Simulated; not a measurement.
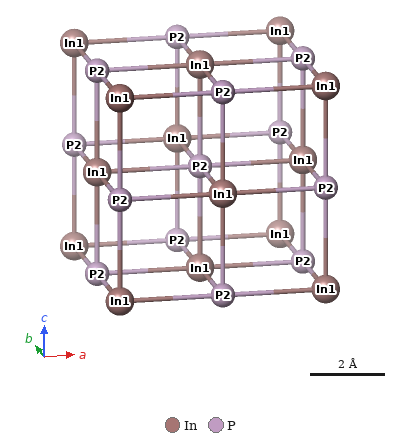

*The structure as given in the input (ball-and-stick view of the cell 4 times as large as that of the calculation, set on its symmetry axes, seen slightly off an axis; atoms are numbered from 1 in the order of the input).*

Near neighbours in the crystal (not all of them lie inside the picture): In has 6 P at 2.86 Å; P has 6 In at 2.86 Å.

**Single-point calculation of InP**

The run: single-point calculation of InP (2 atoms in the cell). Method and program: DFT, r2SCAN, plane waves, PAW, spin-orbit coupling.

The structure derives from an entry of the Crystallography Open Database. Figures and captions count atoms from 1; the log counts them from 0 in places.

**The input**
```yaml
crystal:
  lattice:
    - [0.0, 2.8550009661, 2.8550009661]
    - [2.8550009661, 0.0, 2.8550009661]
    - [2.8550009661, 2.8550009661, 0.0]
  atoms:
    - { symbol: In, position: [0.0, 0.0, 0.0] }
    - { symbol: P, position: [0.5, 0.5, 0.5] }
basis:
  ecutwfc: 500
  ecutrho_ratio: 4
kpoints:
  mp_grid: { grid: [8, 8, 8], shift: [0.5, 0.5, 0.5] }
hamiltonian:
  xc: r2scan
scf:
  occupations: { method: gaussian, width: 0.05 }
  initial_density: { chi_scale: 0.3 }
output:
  forces: true
  stress: true
  write_density: true
  write_potential: true
  elf: true
  volumetric_format: npy
magnetization:
  noncollinear: true
  spin_orbit: true
```

Hardware: 4 threads of AMD EPYC (Zen 3), 189 GiB of memory available, shared host.

Launch command:
```bash
dft run input.yaml --threads 4 --pin off --max-ram 9216MiB --backend cpu --events-out ev --progress --plain --runs-dir out
```

**Output**
```
Warning: crystal.symmetry: narrowed to the stabiliser of the k-point mesh — unitary ops 48 → 12, anti-unitary 48 → 12; excluded 72 operations that carry a point of the 8×8×8 mesh (shift [0.5, 0.5, 0.5]) off the mesh (the run samples exactly the mesh kpoints.mp_grid names, as under crystal.symmetry.detect: false, and its converged state has the mesh's symmetry, not the crystal's; ε∞, the Born charges and the force constants of a linear response (`dielectric:` by the response, `phonons.method: dfpt`) are averaged over those of the crystal's operations that the state keeps within a tolerance, where `mesh_tensors`, `unaveraged_element` or `gamma_mean_max_change_ev_ang2` stands beside them; a row that `dielectric.field_direction` solves alone is averaged likewise, with nothing beside; a Γ-centred mesh of equal divisions is mapped onto itself by every operation and keeps the whole group, as does a half-shifted one under kpoints.further_shifts: images)
Engine: dft, x86_64-unknown-linux-gnu
Pseudopotentials: kind: paw_fr
Pseudopotential: In, paw_fr, valence charge 13, recommended cutoff 500 eV (meta_gga), In.paw#standard-fr
Pseudopotential: P, paw_fr, valence charge 5, recommended cutoff 500 eV (meta_gga), P.paw#standard-fr
Functional definition: r2SCAN
  parameter k0 = 0.174
  parameter k1 = 0.065
  parameter a1 = 4.9479
  exchange = r2scan_x(k0 = k0, k1 = k1, a1 = a1)
  correlation = r2scan_c
non-collinear run that drives no moment, with spin-orbit: no starting moment large enough to seed its density (crystal.atoms[].spin), no starting occupations that ask for one, no magnetisation constraint and no magnetic field, so the semilocal B_xc is pinned to zero
Crystal: 2 atoms, lattice volume = 46.542 Å³
Basis set: ecut = 500 eV, 1243 PW (Γ), exchange–correlation on 120×120×120 points (64 copies of the dense FFT grid, shifted against one another)
Bands: 26, of which v1, the nominal top of the filled ones, is band 18 counted from 1 (17 counted from 0)
Symmetry: 12 space group operations + 12 with time reversal
k-points: 60 of 512
Projection manifold: j_resolved (fully-relativistic pseudo-atomic orbitals)
Non-local potential: In, projectors of the file, l = 0: 2, l = 1: 4, l = 2: 4, l = 3: 4
Non-local potential: P, projectors of the file, l = 0: 2, l = 1: 4, l = 2: 4
PAW form: soft (Blöchl's): semilocal exchange-correlation on the pseudo side does not see the compensation charge
PAW frozen core: In, regenerated for the run's functional (the file was generated under x = pbe(κ = 0.804, μ = 0.2195149727645171), c = pbe(β = 0.06672455060314922))
PAW frozen core: P, regenerated for the run's functional (the file was generated under x = pbe(κ = 0.804, μ = 0.2195149727645171), c = pbe(β = 0.06672455060314922))
PAW one-centre angular grid: In, 590 points (default); XC on 281 of its mesh's 2783 points in the sphere
PAW one-centre angular grid: P, 302 points (default); XC on 160 Gauss nodes
Initial density: superposition of atomic densities (chi_scale 0.3, normalization cell, long waves kept (reshape's long-wave potential 0.00 eV rms))
Initial wavefunctions: pseudopotential atomic-orbital guess
Functional: x = r2scan, c = r2scan; τ floored in thin density (d = 2e-4 eV/Å³)
iter 1 solved again at ethr=1.27e-3 eV; its pass at ethr=3.10e-3 eV (dr2=2.29e-1 eV) is discarded
SCF iter   1: F=—  HF=-6361.169024 eV  |F-HF|=—  |Δ(HF+E_count)|=         —  Δρ=2.92e-2  dr2=2.27e-1  dr2_τ=9.05e-4  dr2_m=0.00e0 (ungated)  ethr=1.27e-3  |M|=0.00e0 ∫|m|=0.00e0 μB  |m|>n=0.0e0 m-floor=0.0e0 τ_xc=0.0e0  β_m=0.30  ⟨swp⟩=1.2  Hψ=5867  notcnv=0
preconditioner: auto → Kerker (q_TF=auto, 2.329 Å⁻¹)  [metal: Δε(μ)=0.057 eV  Ē_g=15.361 eV  σ=0.050 eV  W_gap=0.48  n_scr=14 (ndim 8)  ℏωp=23.1 eV  f_vac=0.000  D(μ)=1.32/eV (n_scr^D=14)]
spin=Noncollinear: Kerker preconditioning applied to the charge; magnetization (m_x, m_y, m_z) channels mix plain (no charge-response kernel on spin).
SCF iter   2: F=—  HF=-6361.197943 eV  |F-HF|=—  |Δ(HF+E_count)|=   2.89e-2  Δρ=2.16e-2  dr2=1.26e-1  dr2_τ=4.29e-4  dr2_m=0.00e0 (ungated)  ethr=1.26e-3  |M|=0.00e0 ∫|m|=0.00e0 μB  |m|>n=0.0e0 m-floor=0.0e0 τ_xc=0.0e0  β_m=0.65  ⟨swp⟩=2.0  Hψ=1019  notcnv=0
SCF iter   3: F=—  HF=-6361.194427 eV  |F-HF|=—  |Δ(HF+E_count)|=   3.52e-3  Δρ=2.50e-3  dr2=2.46e-3  dr2_τ=3.29e-5  dr2_m=0.00e0 (ungated)  ethr=6.98e-4  |M|=0.00e0 ∫|m|=0.00e0 μB  |m|>n=0.0e0 m-floor=0.0e0 τ_xc=0.0e0  β_m=0.81  ⟨swp⟩=4.0  Hψ=1695  notcnv=0
SCF iter   4: F=—  HF=-6361.196034 eV  |F-HF|=—  |Δ(HF+E_count)|=   1.61e-3  Δρ=8.73e-4  dr2=4.00e-4  dr2_τ=3.33e-6  dr2_m=0.00e0 (ungated)  ethr=1.37e-5  |M|=0.00e0 ∫|m|=0.00e0 μB  |m|>n=0.0e0 m-floor=0.0e0 τ_xc=0.0e0  β_m=0.90  ⟨swp⟩=2.1  Hψ=1023  notcnv=0
SCF iter   5: F=—  HF=-6361.196189 eV  |F-HF|=—  |Δ(HF+E_count)|=   1.55e-4  Δρ=1.51e-4  dr2=1.60e-5  dr2_τ=2.09e-7  dr2_m=0.00e0 (ungated)  ethr=2.22e-6  |M|=0.00e0 ∫|m|=0.00e0 μB  |m|>n=0.0e0 m-floor=0.0e0 τ_xc=0.0e0  β_m=0.95  ⟨swp⟩=2.0  Hψ=962  notcnv=0
SCF iter   6: F=—  HF=-6361.196196 eV  |F-HF|=—  |Δ(HF+E_count)|=   7.00e-6  Δρ=3.79e-5  dr2=9.00e-7  dr2_τ=1.18e-8  dr2_m=0.00e0 (ungated)  ethr=8.89e-8  |M|=0.00e0 ∫|m|=0.00e0 μB  |m|>n=0.0e0 m-floor=0.0e0 τ_xc=0.0e0  β_m=0.98  ⟨swp⟩=2.0  Hψ=1006  notcnv=0
SCF iter   7: F=-6361.196196 eV  HF=-6361.196196 eV  |F-HF|=1.13e-8  |Δ(HF+E_count)|=   1.09e-7  Δρ=1.64e-5  dr2=9.86e-8  dr2_τ=2.54e-10  dr2_m=0.00e0 (ungated)  ethr=5.56e-10  |M|=0.00e0 ∫|m|=0.00e0 μB  |m|>n=0.0e0 m-floor=0.0e0 τ_xc=0.0e0  ⟨swp⟩=11.7  Hψ=5897  notcnv=0
SCF 1 converged in 7 iterations: F = -6361.196196 eV  dr2 = 9.86e-8
  greatest PAW one-centre occupation: 0.982 electrons in one spin orbital (limit 2), on the In atom at site 0 (counted from 0), in its partial waves of l = 2
SCF converged after 7 iterations
Magnetization: |M| = 0.0000 μB,  M = (+0.0000, +0.0000, +0.0000) μB
Absolute magnetization: 0.0000 μB (∫|m|)
  site 0: m = (+0.0000, +0.0000, +0.0000) μB, |m| = 0.0000 μB  (R = 1.18 Å)
  site 1: m = (+0.0000, +0.0000, +0.0000) μB, |m| = 0.0000 μB  (R = 1.18 Å)
Free energy (F): -6361.196196 eV
Harris-Foulkes:  -6361.196196 eV  (|F-HF|=1.13e-8)
Internal energy: -6361.194695 eV  (E = F + TS)
E sigma→0 (E₀):  -6361.195446 eV
Entropy (-TS):   -0.001502 eV (-0.751 meV/atom)
Fermi energy:    7.796381 eV
--- Per-component energies (eV) ---
  E_band       = -42.728788
  E_kinetic    = 308.824746
  E_local      = -1254.637256  (includes V_loc(G=0)·N_el)
  E_nonlocal   = 401.403772
  E_hartree    = 490.884954
  E_xc         = -257.251515
  E_vxc        = -168.518544  (∫ρ·V_xc dr)
  E_paw        = -4751.138361  (= ΣΔE_a)
  E_vpaw       = -321.568120  (= ΣTr[D̂ρ^β])
  E_aug_tail   = 0.000008  (compensation charges beyond the density's cutoff)
  E_vtau       = 9.996684  (kinetic-family band-sum trace: ∫τ·v_τ [+ j·A + Jᵃ·Aᵃ] dr)
  E_ewald      = -1300.164630
  E_core_change = 0.883587  (= ΣΔE_core)
  E_smearing   = -0.001502  (= −TS)
  E_closure    = -0.000000  (closes the sum)
  Σ components = -6361.196196   (vs F -6361.196196, Δ=0.00e0)
--- Forces (eV/Å), atoms counted from 1 ---
  atom   1  In     0.00000000     0.00000000     0.00000000
  atom   2  P      0.00000000    -0.00000000    -0.00000000
  max |Σ_I F_I| component: 3.08e-29 eV/Å
--- Stress (GPa, compression-positive) ---
       -7.380379       0.374724       0.374724
        0.374724      -7.380379       0.374724
        0.374724       0.374724      -7.380379
  P = ⅓ Tr σ = -7.3804 GPa (-73.804 kbar)
--- Band table (eV; the first three rows and the last of 60) ---
  k-point 0: bands = ["-7.4173", "-7.4173", "-7.4151", "-7.4151", "-6.5659", "-6.5659", "-6.5633", "-6.5633", "-6.5533", "-6.5533", "-4.0044", "-4.0044", "6.8012", "6.8012", "7.5098", "7.5098", "7.6026", "7.6026", "8.7630", "8.7630", "14.8651", "14.8651", "15.1743", "15.1743", "15.2389", "15.2389"]
  k-point 1: bands = ["-7.4186", "-7.4186", "-7.4126", "-7.4126", "-6.5728", "-6.5728", "-6.5606", "-6.5606", "-6.5467", "-6.5467", "-3.7651", "-3.7651", "5.4017", "5.4017", "7.2332", "7.2332", "7.7709", "7.7709", "9.9992", "9.9992", "13.7326", "13.7326", "14.0347", "14.0347", "14.3534", "14.3534"]
  k-point 2: bands = ["-7.4229", "-7.4229", "-7.4071", "-7.4071", "-6.5881", "-6.5881", "-6.5522", "-6.5522", "-6.5350", "-6.5350", "-3.2033", "-3.2033", "3.5766", "3.5766", "7.1815", "7.1815", "7.9385", "7.9385", "10.8740", "10.8740", "12.3186", "12.3186", "12.5738", "12.5738", "13.8293", "13.8293"]
  k-point 59: bands = ["-7.4311", "-7.4311", "-7.4034", "-7.4034", "-6.6083", "-6.6083", "-6.5473", "-6.5473", "-6.5204", "-6.5204", "-2.0784", "-2.0784", "1.6952", "1.6952", "6.6812", "6.6812", "7.5851", "7.5851", "10.2508", "10.2508", "11.7483", "11.7483", "12.0708", "12.0708", "14.4209", "14.4209"]
```

**File v_z.tsv**
```
# z_ang	v_es[eV]	v_tot[eV]	b_x[eV]	b_y[eV]	b_z[eV]
# format = dft-planar-average/11
# xc	r2scan
# density_cutoff_ev	2000
# datasets	In=:simpson_from_first_knot:soft:shift=0	P=:simpson_from_first_knot:soft:shift=0
# lattice	0.000000000	2.855000966	2.855000966
# lattice	2.855000966	0.000000000	2.855000966
# lattice	2.855000966	2.855000966	0.000000000
# sites	2
# site	49	0.000000000	0.000000000	0.000000000
# site	15	2.855000966	2.855000966	2.855000966
0.000000	1.454879e0	-9.851780e0	0.000000e0	0.000000e0	0.000000e0
0.134586	1.561481e0	-9.776334e0	0.000000e0	0.000000e0	0.000000e0
0.269172	1.884998e0	-9.428952e0	0.000000e0	0.000000e0	0.000000e0
0.403758	2.425222e0	-8.772594e0	0.000000e0	0.000000e0	0.000000e0
0.538344	3.158092e0	-7.849148e0	0.000000e0	0.000000e0	0.000000e0
0.672930	4.018421e0	-6.703641e0	0.000000e0	0.000000e0	0.000000e0
0.807516	4.905389e0	-5.532180e0	0.000000e0	0.000000e0	0.000000e0
0.942102	5.660154e0	-4.547904e0	0.000000e0	0.000000e0	0.000000e0
1.076688	6.041186e0	-4.077447e0	0.000000e0	0.000000e0	0.000000e0
1.211274	5.858922e0	-4.274025e0	0.000000e0	0.000000e0	0.000000e0
1.345860	5.148769e0	-4.968068e0	0.000000e0	0.000000e0	0.000000e0
1.480446	4.175728e0	-5.918122e0	0.000000e0	0.000000e0	0.000000e0
1.615032	3.211915e0	-6.870359e0	0.000000e0	0.000000e0	0.000000e0
1.749618	2.433700e0	-7.678437e0	0.000000e0	0.000000e0	0.000000e0
1.884205	1.941837e0	-8.215928e0	0.000000e0	0.000000e0	0.000000e0
2.018791	1.774684e0	-8.391141e0	0.000000e0	0.000000e0	0.000000e0
2.153377	1.941837e0	-8.215928e0	0.000000e0	0.000000e0	0.000000e0
2.287963	2.433700e0	-7.678437e0	0.000000e0	0.000000e0	0.000000e0
2.422549	3.211915e0	-6.870359e0	0.000000e0	0.000000e0	0.000000e0
2.557135	4.175728e0	-5.918122e0	0.000000e0	0.000000e0	0.000000e0
2.691721	5.148769e0	-4.968068e0	0.000000e0	0.000000e0	0.000000e0
2.826307	5.858922e0	-4.274025e0	0.000000e0	0.000000e0	0.000000e0
2.960893	6.041186e0	-4.077447e0	0.000000e0	0.000000e0	0.000000e0
3.095479	5.660154e0	-4.547904e0	0.000000e0	0.000000e0	0.000000e0
3.230065	4.905389e0	-5.532180e0	0.000000e0	0.000000e0	0.000000e0
3.364651	4.018421e0	-6.703641e0	0.000000e0	0.000000e0	0.000000e0
3.499237	3.158092e0	-7.849148e0	0.000000e0	0.000000e0	0.000000e0
3.633823	2.425222e0	-8.772594e0	0.000000e0	0.000000e0	0.000000e0
3.768409	1.884998e0	-9.428952e0	0.000000e0	0.000000e0	0.000000e0
3.902995	1.561481e0	-9.776334e0	0.000000e0	0.000000e0	0.000000e0
```

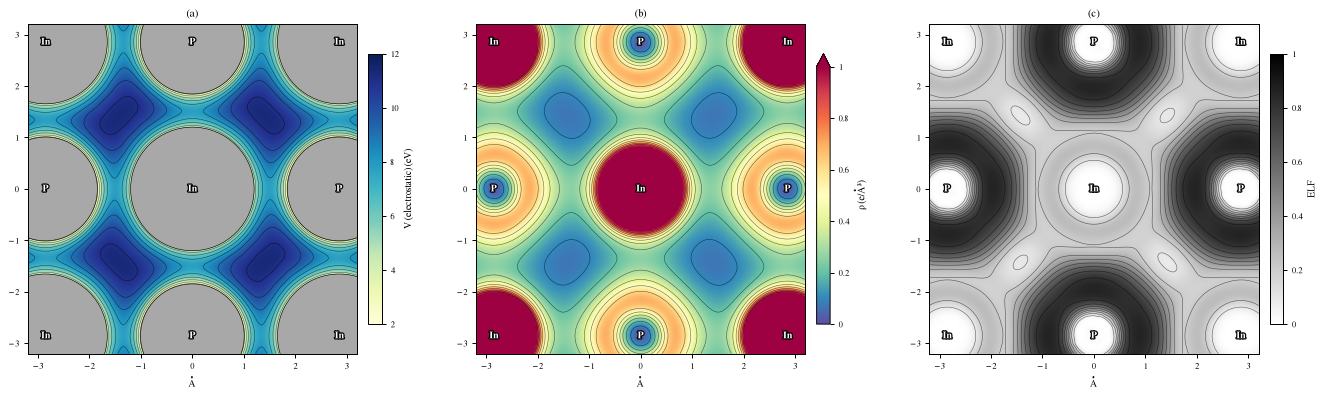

*(a) electrostatic potential energy of an electron; (b) valence pseudo-density; (c) electron localisation function on the (100) plane of the conventional cell. Grey discs, where drawn, cover atomic cores.*

In–P (2.86 Å): the density is about 0.26 e/Å³ at the midpoint; the ELF peaks at about 0.85 in the valence shell of P, 0.9 Å from its nucleus, and drops to about 0.20 between the two atoms. Away from the nuclei the density in this plane falls to 0.07 e/Å³ at its lowest. Outside the cores the potential energy rises away from the atoms and is highest about 2.0 Å from the nearest atoms; outside the discs it spans about 9 eV, and its zero is arbitrary. Core electrons are frozen (PAW), so the fields are smoothed inside the atomic spheres.

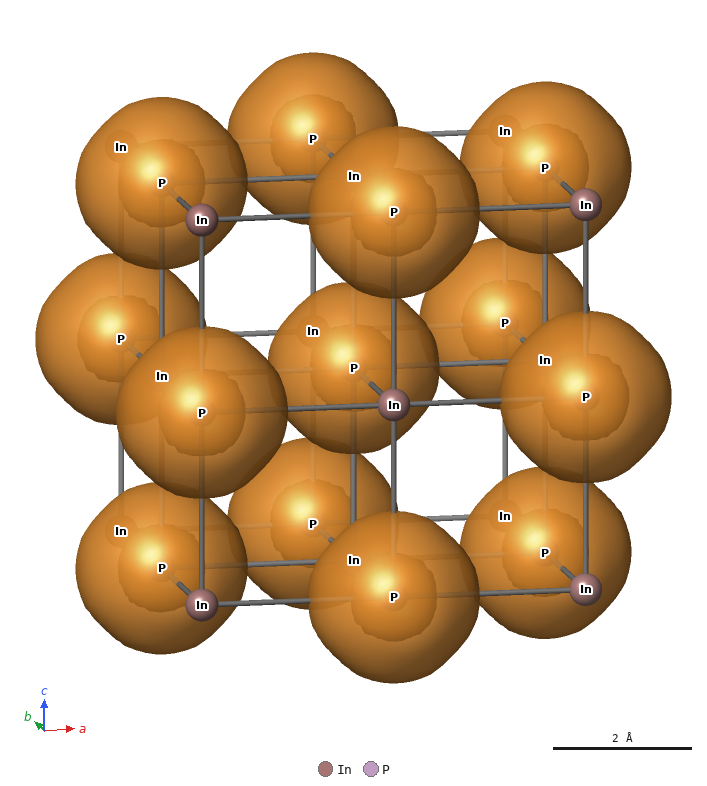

*Isosurface of the electron localisation function at 0.7 (orange), seen slightly off an axis. Only the valence region is drawn (cores and ρ < 0.01 e/Å³ removed). Sticks mark near contacts. The outline is the cell set on symmetry axes.*

Values along the shortest contacts: In–P (2.86 Å): the ELF peaks at about 0.85 in the valence shell of P, 0.9 Å from its nucleus, and drops to about 0.20 between the two atoms.

**Summary**

- outcome: converged
- space group (tolerance 0.01 Å): Fm-3m (225)
- electrons treated: 18
- free energy: −6361.1962 eV
- Fermi energy: 7.796 eV
- net moment of the cell: 0.00 μB
- integrated absolute moment: 0.00 μB
- pressure: −7.38 GPa
- largest force (length of the vector): under 0.001 eV/Å
- wall time: 17 s (CPU time 59 s)
- peak memory: 0.72 GiB

**Remarks**

Settings chosen away from the usual ones: kpoints.mp_grid.shift = [0.5, 0.5, 0.5], scf.initial_density.chi_scale = 0.3. The program warns: the k-point mesh lowers the symmetry that the run can use. The cell is under a tension of 7.4 GPa at this level, so it is not at its equilibrium volume.
